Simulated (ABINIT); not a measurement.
Run report: ScCu2, positron calculation (part 1 of 2)

The run: positron calculation of ScCu2 (3 atoms in the cell). Method and program: Kohn-Sham DFT of a periodic cell, PBE, JTH PAW PBE v2.0, no spin polarisation (ABINIT 10.8.3).

The structure derives from a Materials Project entry. The geometry was changed: volume scaled by 1.04.

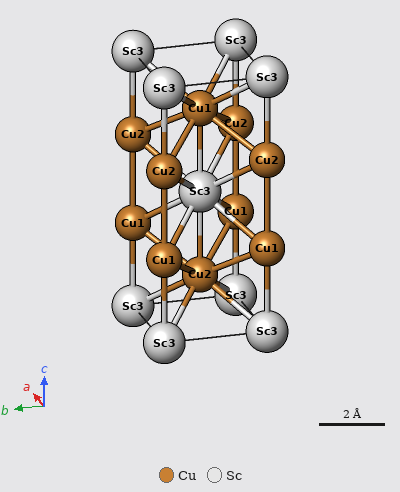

**Figure 1.** The structure (ball-and-stick view of the cell 2 times as large as that of the calculation, set on its symmetry axes, seen at an oblique angle; atoms are numbered from 1 in the order of the input).

## The input
```
# Datasets
ndtset 2

# Pseudopotentials
pp_dirpath "./"
pseudos "Cu.GGA_PBE-JTH.xml, Sc.GGA_PBE-JTH.xml"

# Structure
acell 3*1.0 Angstrom
rprim
    -1.6594864584     1.6594864584     4.2176961428
     1.6594864584    -1.6594864584     4.2176961428
     1.6594864584     1.6594864584    -4.2176961428
ntypat 2
znucl 29 21
natom 3
typat 1 1 2
chkprim 0
chksymtnons 0
tolsym 1.0e-6
xred
   0.3261554400   0.3261554400            0.0
   0.6738445600   0.6738445600            0.0
            0.0            0.0            0.0

# Plane-wave basis
ecut 22.0
pawecutdg 44.0

# Exchange and correlation
ixc 11

# SCF cycle
nstep 80

# Output
iomode 3
prteig 0
prtebands 0
prtwf 0

# Dataset 1: electrons
kptopt1 1
ngkpt1 8 8 8
nshiftk1 1
shiftk1 0.0 0.0 0.0
nband1 30
occopt1 4
tsmear1 0.2 eV
tolvrs1 1.0e-10
prtden1 1

# Dataset 2: positron in the electrons' density
positron2 1
ixcpositron2 1
getden2 1
kptopt2 0
nkpt2 1
kpt2 0.0 0.0 0.0
nband2 1
occopt2 2
occ2 1.0
posocc2 1.0
toldfe2 1.0e-7
nline2 10
nnsclo2 2
optforces2 0
optstress2 0
prtden2 0
```

Hardware: 1 thread of Arm Neoverse V2, 24 GiB of memory available, shared host.

Run as:
```bash
abinit run.abi > log 2>&1
```

## Log
```
.Version 10.8.3 of ABINIT
 DATASET    1 : space group I4/m m m (#139); Bravais tI (body-center tetrag.)
================================================================================
 Values of the parameters that define the memory need for DATASET  1.
     intxc =       0    ionmov =       0      iscf =      17    lmnmax =      18
     lnmax =       6     mgfft =      40  mpssoang =       3    mqgrid =    3001
     natom =       3  nloc_mem =       2    nspden =       1   nspinor =       1
    nsppol =       1      nsym =      16    n1xccc =       1    ntypat =       2
    occopt =       4   xclevel =       2
       mpw =        1570          nfft =       64000          nkpt =          59
 PAW method is used; the additional fine FFT grid is defined by:
   mgfftf=        60    nfftf =    216000
================================================================================
================================================================================

 DATASET    2 : space group I4/m m m (#139); Bravais tI (body-center tetrag.)
================================================================================
 Values of the parameters that define the memory need for DATASET  2.
     intxc =       0    ionmov =       0      iscf =      17    lmnmax =      18
     lnmax =       6     mgfft =      40  mpssoang =       3    mqgrid =    3001
     natom =       3  nloc_mem =       2    nspden =       1   nspinor =       1
    nsppol =       1      nsym =      16    n1xccc =       1    ntypat =       2
    occopt =       2   xclevel =       2
       mpw =         787          nfft =       64000          nkpt =           1
 PAW method is used; the additional fine FFT grid is defined by:
   mgfftf=        60    nfftf =    216000
================================================================================
================================================================================

--------------------------------------------------------------------------------
------------- Echo of variables that govern the present computation ------------
--------------------------------------------------------------------------------
 -outvars: echo values of preprocessed input variables --------
            acell      1.8897261259E+00  1.8897261259E+00  1.8897261259E+00 Bohr
              amu      6.35460000E+01  4.49559100E+01
          chkprim           0
      chksymtnons           0
             ecut      2.20000000E+01 Hartree
           getden1          0
           getden2          1
                       outvar_i_n : Printing only first  50 k-points.
              ixc          11
           jdtset        1    2
                       outvar_i_n : Printing only first  50 k-points.
           kptopt1          1
           kptopt2          0
         kptrlatt        8    0    0      0    8    0      0    0    8
          kptrlen1     5.01755987E+01
          kptrlen2     3.00000000E+01
            natom           3
            nband1         30
            nband2          1
           ndtset           2
            ngfft          40      40      40
          ngfftdg          60      60      60
             nkpt1         59
             nkpt2          1
            nline1          4
            nline2         10
           nnsclo1          0
           nnsclo2          2
            nstep          80
             nsym          16
           ntypat           2
                       prtocc : prtvol=0, do not print more k-points.
           occopt1          4
           occopt2          2
        optforces1          2
        optforces2          0
        optstress1          1
        optstress2          0
        pawecutdg      4.40000000E+01 Hartree
         positron1          0
         positron2          1
           prtden1          1
           prtden2          0
        prtebands           0
           prteig           0
            prtwf           0
            rprim     -1.6594864584E+00  1.6594864584E+00  4.2176961428E+00
                       1.6594864584E+00 -1.6594864584E+00  4.2176961428E+00
                       1.6594864584E+00  1.6594864584E+00 -4.2176961428E+00
           shiftk1     0.00000000E+00  0.00000000E+00  0.00000000E+00
           shiftk2     5.00000000E-01  5.00000000E-01  5.00000000E-01
          spgroup         139
           toldfe1     0.00000000E+00 Hartree
           toldfe2     1.00000000E-07 Hartree
           tolsym      1.00000000E-06
           tolvrs1     1.00000000E-10
           tolvrs2     0.00000000E+00
           tsmear1     7.34986444E-03 Hartree
           tsmear2     1.00000000E-02 Hartree
            typat      1  1  2
           useylm           1
                       outvars : Printing only first  50 k-points.
           xangst      1.3068193778E-16 -1.5817748482E-16  2.7512490825E+00
                       8.7549906003E-17 -1.4435633179E-16  5.6841432031E+00
                       0.0000000000E+00  0.0000000000E+00  0.0000000000E+00
            xcart      2.4695307201E-16 -2.9891212559E-16  5.1991072700E+00
                       1.6544534469E-16 -2.7279393162E-16  1.0741473914E+01
                       0.0000000000E+00  0.0000000000E+00  0.0000000000E+00
             xred      3.2615544000E-01  3.2615544000E-01 -8.2843541444E-18
                       6.7384456000E-01  6.7384456000E-01 -1.7115664155E-17
                       0.0000000000E+00  0.0000000000E+00  0.0000000000E+00
            znucl       29.00000   21.00000

================================================================================

 chkinp: Checking input parameters for consistency, jdtset=   1.

 chkinp: Checking input parameters for consistency, jdtset=   2.

================================================================================
== DATASET  1 ==================================================================

--- !DatasetInfo
iteration_state: {dtset: 1, }
dimensions: {natom: 3, nkpt: 59, mband: 30, nsppol: 1, nspinor: 1, nspden: 1, mpw: 1570, }
cutoff_energies: {ecut:  22.0, pawecutdg:  44.0, }
electrons: {nelect:   4.90000000E+01, charge:   0.00000000E+00, occopt:   4.00000000E+00, tsmear:   7.34986444E-03, }
meta: {optdriver: 0, ionmov: 0, optcell: 0, iscf: 17, paral_kgb: 0, }
...

 Exchange-correlation functional for the present dataset will be:
  GGA: Perdew-Burke-Ernzerhof functional - ixc=11
  J.P.Perdew, K.Burke, M.Ernzerhof, PRL 77, 3865 (1996)

 Real(R)+Recip(G) space primitive vectors, cartesian coordinates (Bohr,Bohr^-1):
 R(1)= -3.1359749  3.1359749  7.9702906  G(1)=  0.0000000  0.1594401  0.0627330
 R(2)=  3.1359749 -3.1359749  7.9702906  G(2)=  0.1594401  0.0000000  0.0627330
 R(3)=  3.1359749  3.1359749 -7.9702906  G(3)=  0.1594401  0.1594401  0.0000000
 Unit cell volume ucvol=  3.1353015E+02 bohr^3
 Angles (23,13,12)=  1.39780932E+02  1.39780932E+02  5.81860742E+01 degrees

 Coarse grid specifications (used for wave-functions):

 getcut: wavevector=  0.0000  0.0000  0.0000  ngfft=  40  40  40
         ecut(hartree)=     22.000   => boxcut(ratio)=   2.07806

 Fine grid specifications (used for densities):

 getcut: wavevector=  0.0000  0.0000  0.0000  ngfft=  60  60  60
         ecut(hartree)=     44.000   => boxcut(ratio)=   2.20305

 getcut : COMMENT -
  Note that boxcut > 2.2 ; recall that boxcut=Gcut(box)/Gcut(sphere) = 2
  is sufficient for exact treatment of convolution.
  Such a large boxcut is a waste : you could raise ecut
  e.g. ecut=   53.387805 Hartrees makes boxcut=2

--- Pseudopotential description ------------------------------------------------
- pspini: atom type   1  psp file is ./Cu.GGA_PBE-JTH.xml
 Pseudopotential format is: paw10
 basis_size (lnmax)=  6 (lmn_size= 18), orbitals=   0   0   1   1   2   2
 Spheres core radius: rc_sph= 2.00090475
 Shapefunction is SIN type: shapef(r)=[sin(pi*r/rshp)/(pi*r/rshp)]**2
 Radius for shape functions =  1.80603571
 Compensation charge density is not taken into account in XC energy/potential

- pspini: atom type   2  psp file is ./Sc.GGA_PBE-JTH.xml
 Pseudopotential format is: paw10
 basis_size (lnmax)=  6 (lmn_size= 18), orbitals=   0   0   1   1   2   2
 Spheres core radius: rc_sph= 2.41050872
 Shapefunction is BESSEL type: shapef(r,l)=aa(1,l)*jl(q(1,l)*r)+aa(2,l)*jl(q(2,l)*r)
 Radius for shape functions =  2.10063212
 Compensation charge density is not taken into account in XC energy/potential

   4.41532391E+03                                ecore*ucvol(ha*bohr**3)
--------------------------------------------------------------------------------

================================================================================

--- !BeginCycle
iteration_state: {dtset: 1, }
solver: {iscf: 17, nstep: 80, nline: 4, wfoptalg: 10, }
tolerances: {tolvrs: 1.00E-10, }
...

     iter   Etot(hartree)      deltaE(h)  residm     nres2
 ETOT  1  -438.56753530804    -4.386E+02 1.574E+01 8.228E+02
 ETOT  2  -445.21509455493    -6.648E+00 1.167E+00 1.170E+03
 ETOT  3  -443.37203744859     1.843E+00 4.860E-01 2.345E+02
 ETOT  4  -443.21924622916     1.528E-01 1.394E-01 1.201E+02
 ETOT  5  -443.05170832908     1.675E-01 1.386E-01 3.811E+01
 ETOT  6  -442.98115112497     7.056E-02 2.483E-01 2.803E+00
 ETOT  7  -442.98402907309    -2.878E-03 3.143E-01 1.841E+00
 ETOT  8  -442.98144884001     2.580E-03 3.125E-02 4.663E-01
 ETOT  9  -442.98081143172     6.374E-04 7.771E-03 3.955E-02
 ETOT 10  -442.98086470083    -5.327E-05 3.370E-03 7.290E-03
 ETOT 11  -442.98085574528     8.956E-06 2.922E-03 6.746E-04
 ETOT 12  -442.98085785445    -2.109E-06 2.024E-03 1.252E-03
 ETOT 13  -442.98085760677     2.477E-07 1.893E-04 4.325E-04
 ETOT 14  -442.98085717325     4.335E-07 5.488E-04 8.900E-06
 ETOT 15  -442.98085721371    -4.046E-08 1.915E-04 1.930E-06
 ETOT 16  -442.98085721352     1.891E-10 4.709E-04 1.622E-06
 ETOT 17  -442.98085721266     8.600E-10 1.404E-04 1.222E-06
 ETOT 18  -442.98085721122     1.437E-09 2.206E-04 1.685E-08
 ETOT 19  -442.98085721105     1.711E-10 9.569E-05 7.249E-09
 ETOT 20  -442.98085721110    -4.923E-11 9.027E-05 1.276E-09
 ETOT 21  -442.98085721108     1.967E-11 6.173E-05 1.160E-09
 ETOT 22  -442.98085721109    -1.410E-11 3.404E-05 8.068E-11

 At SCF step   22       nres2   =  8.07E-11 < tolvrs=  1.00E-10 =>converged.

 Cartesian components of stress tensor (hartree/bohr^3)
  sigma(1 1)=  7.83488688E-05  sigma(3 2)=  0.00000000E+00
  sigma(2 2)=  7.83488688E-05  sigma(3 1)=  0.00000000E+00
  sigma(3 3)=  1.02972048E-04  sigma(2 1)=  0.00000000E+00

--- !ResultsGS
iteration_state: {dtset: 1, }
comment   : Summary of ground state results
lattice_vectors:
- [ -3.1359749,   3.1359749,   7.9702906, ]
- [  3.1359749,  -3.1359749,   7.9702906, ]
- [  3.1359749,   3.1359749,  -7.9702906, ]
lattice_lengths: [   9.12109,    9.12109,    9.12109, ]
lattice_angles: [139.781, 139.781,  58.186, ] # degrees, (23, 13, 12)
lattice_volume:   3.1353015E+02
convergence: {deltae: -1.410E-11, res2:  8.068E-11, residm:  3.404E-05, diffor: null, }
etotal    :  -4.42980857E+02
entropy   :   0.00000000E+00
fermie    :   2.61909666E-01
cartesian_stress_tensor: # hartree/bohr^3
- [  7.83488688E-05,   0.00000000E+00,   0.00000000E+00, ]
- [  0.00000000E+00,   7.83488688E-05,   0.00000000E+00, ]
- [  0.00000000E+00,   0.00000000E+00,   1.02972048E-04, ]
pressure_GPa:  -2.5466E+00
xred      :
- [  3.2616E-01,   3.2616E-01,  -8.2844E-18, Cu]
- [  6.7384E-01,   6.7384E-01,  -1.7116E-17, Cu]
- [  0.0000E+00,   0.0000E+00,   0.0000E+00, Sc]
cartesian_forces: # hartree/bohr
- [ -3.78127768E-20,   5.25374042E-20,   1.82388026E-04, ]
- [  4.03021087E-20,  -3.19780361E-20,  -1.82388026E-04, ]
- [ -2.48933186E-21,  -2.05593681E-20,  -0.00000000E+00, ]
force_length_stats: {min:   2.07095241E-20, max:   1.82388026E-04, mean:   1.21592018E-04, }
...

 Integrated electronic density in atomic spheres:
 ------------------------------------------------
 Atom  Sphere_radius  Integrated_density
    1        2.00090         17.32589648
    2        2.00090         17.32589648
    3        2.41051          9.17755584

================================================================================

 ----iterations are completed or convergence reached----

 Mean square residual over all n,k,spin=   31.962E-09; max=  34.041E-06
 reduced coordinates (array xred) for    3 atoms
       0.326155440000      0.326155440000     -0.000000000000
       0.673844560000      0.673844560000     -0.000000000000
       0.000000000000      0.000000000000      0.000000000000
 rms dE/dt=  1.1869E-03; max dE/dt=  1.4537E-03; dE/dt below (all hartree)
    1      -0.001453685571     -0.001453685571      0.001453685571
    2       0.001453685571      0.001453685571     -0.001453685571
    3       0.000000000000      0.000000000000      0.000000000000

 cartesian coordinates (angstrom) at end:
    1      0.00000000000000    -0.00000000000000     2.75124908248247
    2      0.00000000000000    -0.00000000000000     5.68414320311753
    3      0.00000000000000     0.00000000000000     0.00000000000000
```

Timing: the ABINIT run behind this (3 atoms in its input) took 3.6 min of wall time on one thread of Arm Neoverse V2. The machine was shared with other jobs, which can slow a run.
